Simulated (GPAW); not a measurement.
# CH2F2 (difluoromethane): BLYP-D4/real-space grid (scalar-relativistic datasets)

Aim: a structure relaxation of CH2F2 (difluoromethane). Input form: an ASE script.

The calculation is run with GPAW 26.7.0.

4 further runs of the same task are left out: 3 that didn't finish, 1 set aside as unsound or not needed.

**Experimental background.**

NIST CCCBDB quotes, for the gas: dipole moment 1.97 D.

The results are compared with them further down.

### Step 1. Starting point

CH2F2: 5 atoms, total charge 0, spin state singlet. SMILES: `FCF`. The shape is built from the SMILES string. The run starts from this shape.

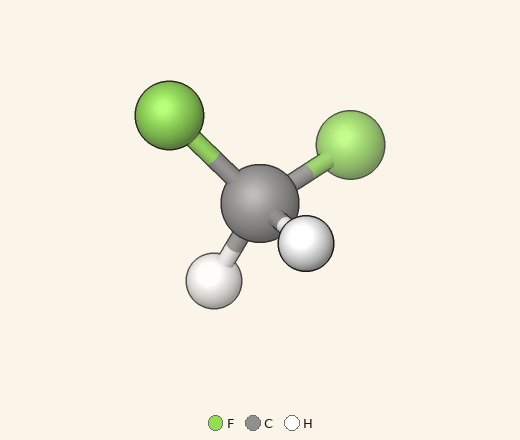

The structure, seen from a chosen angle (fluorine green, carbon grey, hydrogen white).

### Step 2. A structure relaxation at BLYP-D4/real-space grid (scalar-relativistic datasets)

The input, CH2F2.py:

```python
from ase import Atoms
from ase.calculators.mixing import SumCalculator
from ase.io import write
from ase.optimize import LBFGS
from dftd4.ase import DFTD4
from gpaw import GPAW, setup_paths
from gpaw.atom.configurations import parameters
from gpaw.atom.generator import Generator
from gpaw.utilities.adjust_cell import adjust_cell
from rdkit import Chem
from rdkit.Chem import AllChem

# Structure
rd = Chem.AddHs(Chem.MolFromSmiles("FCF"))
AllChem.EmbedMolecule(rd, randomSeed=666)
AllChem.UFFOptimizeMolecule(rd)
atoms = Atoms([a.GetSymbol() for a in rd.GetAtoms()], positions=rd.GetConformer().GetPositions())
write("start.xyz", atoms)
adjust_cell(atoms, 3.5, h=0.22)

# Generate the setups first
for symbol in ["C", "F", "H"]:
    Generator(symbol, xcname="BLYP", scalarrel=True, nofiles=True, txt=None).run(**parameters[symbol])
setup_paths.insert(0, ".")

# Calculator
calculator = GPAW(mode="fd",
                  h=0.22,
                  xc="BLYP",
                  eigensolver="davidson",
                  maxiter=100,
                  txt="CH2F2.txt")
atoms.calc = SumCalculator([DFTD4(method="BLYP"), calculator])

opt = LBFGS(atoms, trajectory="CH2F2.traj")
converged = opt.run(fmax=0.02, steps=100)
print("Converged:", converged)
print(f"Final energy = {atoms.get_potential_energy():.5f} eV")
write("relaxed.xyz", atoms)
```

Command:

```console
OMP_NUM_THREADS=1 python CH2F2.py
```

Log:

```text
Step     Time          Energy          fmax
LBFGS:    0 hh:mm:ss      -24.452746        1.086850
LBFGS:    1 hh:mm:ss      -24.480692        0.562725
LBFGS:    2 hh:mm:ss      -24.491866        0.323769
LBFGS:    3 hh:mm:ss      -24.497292        0.457352
LBFGS:    4 hh:mm:ss      -24.488226        1.018197
LBFGS:    5 hh:mm:ss      -24.513660        0.527395
LBFGS:    6 hh:mm:ss      -24.520055        0.471771
LBFGS:    7 hh:mm:ss      -24.485440        1.894437
LBFGS:    8 hh:mm:ss      -24.548353        0.333045
LBFGS:    9 hh:mm:ss      -24.553961        0.306560
LBFGS:   10 hh:mm:ss      -24.560535        0.380875
LBFGS:   11 hh:mm:ss      -24.563541        0.247038
LBFGS:   12 hh:mm:ss      -24.566871        0.193408
LBFGS:   13 hh:mm:ss      -24.568801        0.175128
LBFGS:   14 hh:mm:ss      -24.570273        0.109050
LBFGS:   15 hh:mm:ss      -24.570831        0.086827
LBFGS:   16 hh:mm:ss      -24.571145        0.089808
LBFGS:   17 hh:mm:ss      -24.571463        0.080877
LBFGS:   18 hh:mm:ss      -24.571996        0.109257
LBFGS:   19 hh:mm:ss      -24.572624        0.100031
LBFGS:   20 hh:mm:ss      -24.573114        0.083995
LBFGS:   21 hh:mm:ss      -24.573482        0.100020
LBFGS:   22 hh:mm:ss      -24.573857        0.063576
LBFGS:   23 hh:mm:ss      -24.574191        0.064138
LBFGS:   24 hh:mm:ss      -24.574885        0.072711
LBFGS:   25 hh:mm:ss      -24.575143        0.091611
LBFGS:   26 hh:mm:ss      -24.575442        0.072145
LBFGS:   27 hh:mm:ss      -24.575754        0.060181
LBFGS:   28 hh:mm:ss      -24.576215        0.049204
LBFGS:   29 hh:mm:ss      -24.576435        0.048746
LBFGS:   30 hh:mm:ss      -24.576564        0.036164
LBFGS:   31 hh:mm:ss      -24.576629        0.021472
LBFGS:   32 hh:mm:ss      -24.576652        0.015508
Converged: True
Final energy = -24.57665 eV
```

CH2F2.txt, cut to the lines that bear on the results:

```text
[...]
Number of symmetries: 1
[...]
  Number of IBZ points: 1
[...]
Spin-components: 1 (collinear spins)
Bands:           14
[...]
  Valence electrons: 20.0
[...]
  Grid points: [44 40 40]
  Charge: 0.0  # |e|
[...]
    cutoffs:
[...]
occupation numbers:
  # Zero width
[...]
xc functional:
  name: BLYP with 2 nearest neighbor stencil
[...]
|iter     |     time |      energy | eigst |  dens |
[...]
|iter:   1| 00:00:02 |  -25.540930 | +1.02 |       |
[...]
Converged in 18 steps
[...]
dipole moment: (-0.018064, 0.404757, 0.033065)  # |e|*Ang
Fermi level: -4.139
[...]
Converged in 9 steps
[...]
|iter:  34| 00:07:44 |  -24.489464c| -7.68c| -5.89c|
Converged in 34 steps
[...]
Energy contributions relative to reference atoms: (reference = -6487.451772)
Energy contributions:
  Kinetic:          30.501059
  Coulomb:         -33.909937
  Zero:              1.227758
  External:          0.000000
  Xc:              -22.308345
  Entropy:           0.000000
  Spinorbit:         0.000000
  ----------------------------
  Free energy:     -24.489464
  Extrapolated:    -24.489464
dipole moment: (-0.044580, 0.407504, 0.052174)  # |e|*Ang
Fermi level: -4.164
Eigenvalues  # (at kpt = [0.000, 0.000, 0.000])
| band index |      eig [eV] | occ [0-2] |
|------------|---------------|-----------|
|          0 |       -31.092 |     2.000 |
|        ... |               |           |
|          2 |       -17.452 |     2.000 |
|          3 |       -13.309 |     2.000 |
|          4 |       -13.239 |     2.000 |
|          5 |       -13.223 |     2.000 |
|          6 |        -9.926 |     2.000 |
|          7 |        -9.900 |     2.000 |
|          8 |        -9.486 |     2.000 |
|          9 |        -8.251 |     2.000 |
|         10 |        -0.076 |     0.000 |
|         11 |         0.343 |     0.000 |
[...]
Gap: 8.175 eV
Transition (v -> c):
[...]
Forces  # eV/Ang
|        x |        y |       z |
|----------|----------|---------|
| -0.00417 | -0.00154 | 0.01504 |  # F    0
| -0.00023 |  0.00741 | 0.00712 |  # C    1
| -0.00152 | -0.00854 | 0.00318 |  # F    2
|  0.00447 |  0.00758 | 0.00209 |  # H    3
| -0.01180 | -0.00414 | 0.00197 |  # H    4
Force computation time: 0.054  # s
timing:  # [seconds]
  Total:  465.164  # ━━━━━━━━━━━━━━━━━━━━━━━━━━━━━━━━━━━━━━━━━━━━━━━━━━━━━━━━
  Init:     2.177  # ╸
  SCF:    437.061  # ━━━━━━━━━━━━━━━━━━━━━━━━━━━━━━━━━━━━━━━━━━━━━━━━━━━━╸
  Forces:   1.735  #
  Move:    23.501  # ━━━
```

Run time: 7.8 min. Hardware: 1 thread of Intel Xeon at 2.50GHz (Skylake/Cascade Lake), shared host; peak memory 0.31 GiB.

Step by step:

| step | energy from the first frame kept (eV) | largest force (eV/Å) |
| --- | --- | --- |
| 0 | 0.0000 | 1.0868 |
| 2 | -0.0391 | 0.3238 |
| 4 | -0.0355 | 1.0182 |
| 6 | -0.0673 | 0.4718 |
| 8 | -0.0956 | 0.3330 |
| 10 | -0.1078 | 0.3809 |
| 12 | -0.1141 | 0.1934 |
| 14 | -0.1175 | 0.1090 |
| 16 | -0.1184 | 0.0898 |
| 18 | -0.1192 | 0.1093 |
| 20 | -0.1204 | 0.0840 |
| 22 | -0.1211 | 0.0636 |
| 24 | -0.1221 | 0.0727 |
| 26 | -0.1227 | 0.0721 |
| 28 | -0.1235 | 0.0492 |
| 30 | -0.1238 | 0.0362 |
| 32 | -0.1239 | 0.0155 |

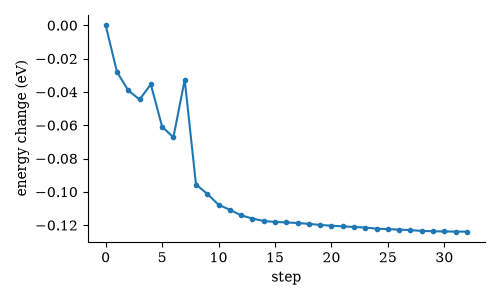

Energy along the run.

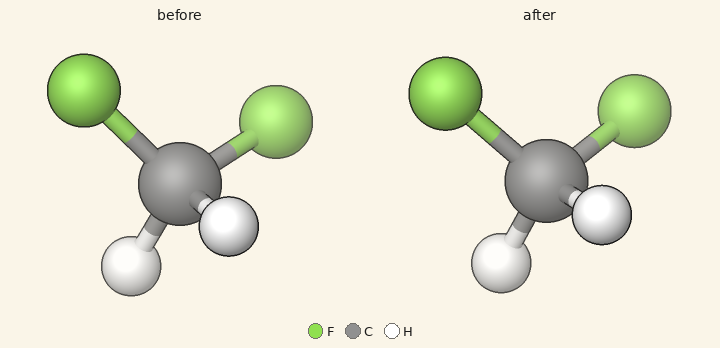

Before and after, at one scale.

After the run. Bond lengths: F1–C2 1.380 Å, C2–F3 1.379 Å, C2–H4 1.095 Å, C2–H5 1.095 Å. Angles: F1–C2–F3 108.1°, F1–C2–H4 108.3°, F1–C2–H5 108.8°, F3–C2–H4 109.5°, F3–C2–H5 108.4°, H4–C2–H5 113.6°.

### Step 3. Results

At BLYP-D4/real-space grid (scalar-relativistic datasets):

| quantity | value |
| --- | --- |
| energy as printed (from the program's reference atoms) | -24.5767 eV |
| dipole moment | 1.98 D |
| HOMO energy | -8.25 eV |
| LUMO energy | -0.08 eV |
| HOMO–LUMO gap | 8.18 eV |
| dispersion energy | -8.41 kJ/mol |

What this shows: At the final geometry: Bond lengths: F1–C2 1.380 Å, C2–F3 1.379 Å, C2–H4 1.095 Å, C2–H5 1.095 Å. Angles: F1–C2–F3 108.1°, F1–C2–H4 108.3°, F1–C2–H5 108.8°, F3–C2–H4 109.5°, F3–C2–H5 108.4°, H4–C2–H5 113.6°. The optimisation took 32 steps and changed the energy by -0.124 eV. Experiment gives 1.97 D for the dipole moment (NIST CCCBDB), so the computed value is 0.01 D (0.8 %) too high.
